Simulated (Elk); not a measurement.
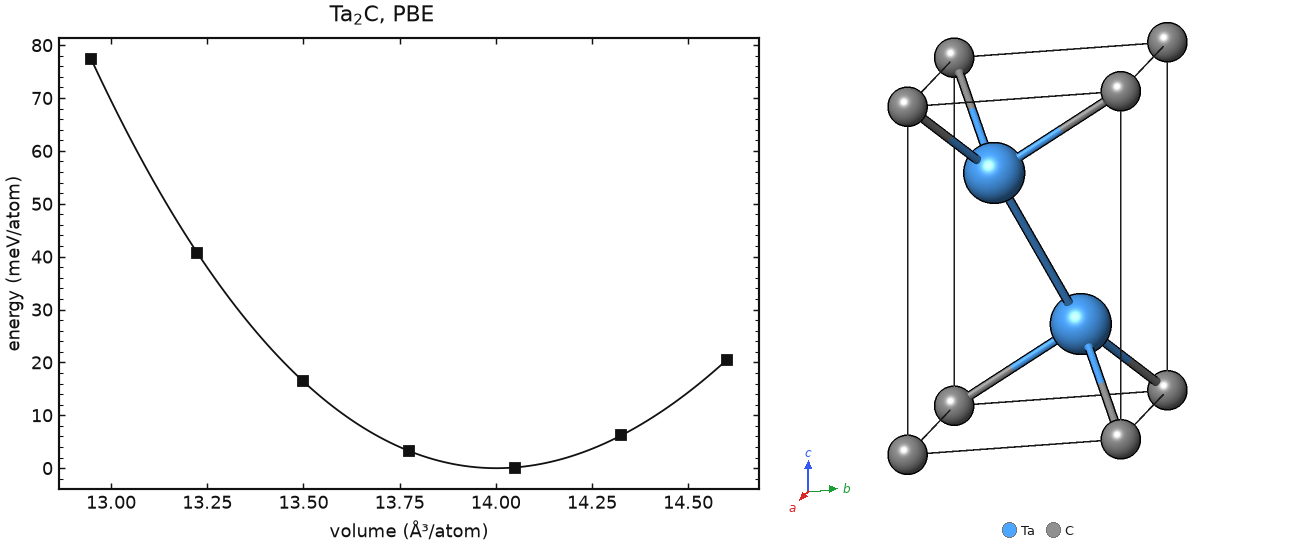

The figure shows the energy against volume for Ta₂C, space group P-3m1 (No. 164). The conventional cell is drawn beside the plot.

Structure:
```
Ta C
1.0
     3.10590    0.00000    0.00000
    -1.55295    2.68979    0.00000
     0.00000    0.00000    4.94640
Ta C
2 1
Direct
  0.66667 0.33333 0.74799
  0.33333 0.66667 0.25201
  0.00000 0.00000 0.00000
```

Method: all-electron LAPW DFT, no spin polarisation; energies at scaled volumes of the given cell, shape and fractions fixed, counted from the fit's minimum, third-order Birch-Murnaghan fit (Elk 11.2.3 (patched build)). Level: PBE.

- k mesh: 10×10×6
- occupations: Fermi–Dirac
- smearing width: 0.05 eV
- potentials: APW+lo
- program settings: rgkmax 8

This calculation gives: equilibrium volume 14.00 Å³/atom and bulk modulus 275 GPa.

Now C is replaced by N on all its sites, which gives Ta₂N in the same structure. How do these quantities change?

The equilibrium volume falls from 14.00 to 13.59 Å³/atom (−2.9 %) and the bulk modulus rises from 275 to 281 GPa (+2.2 %).

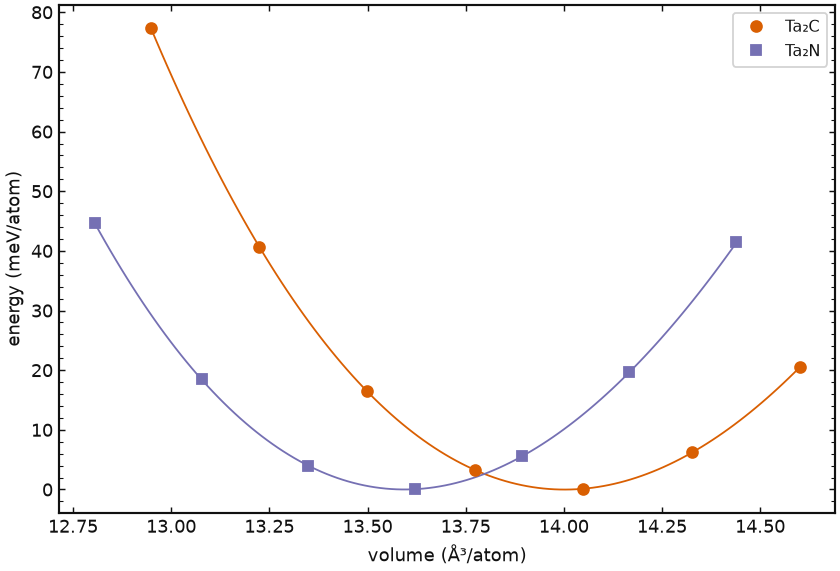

The two results together.

For both, limits of the calculation: basis light for moduli; shape and atomic fractions are frozen while scaling, which makes layered, chain and framework solids too stiff.

V0 and the bulk modulus come from third-order Birch–Murnaghan fits.

Of two timed runs behind this (PBE single point; inputs of 3 atoms), the shorter took 9.8 min of wall time and the longer 9.9 min, on 4 threads of Arm Neoverse N1. Launch command: `OMP_NUM_THREADS=4 elk`. The hosts were shared, so the times are rough.
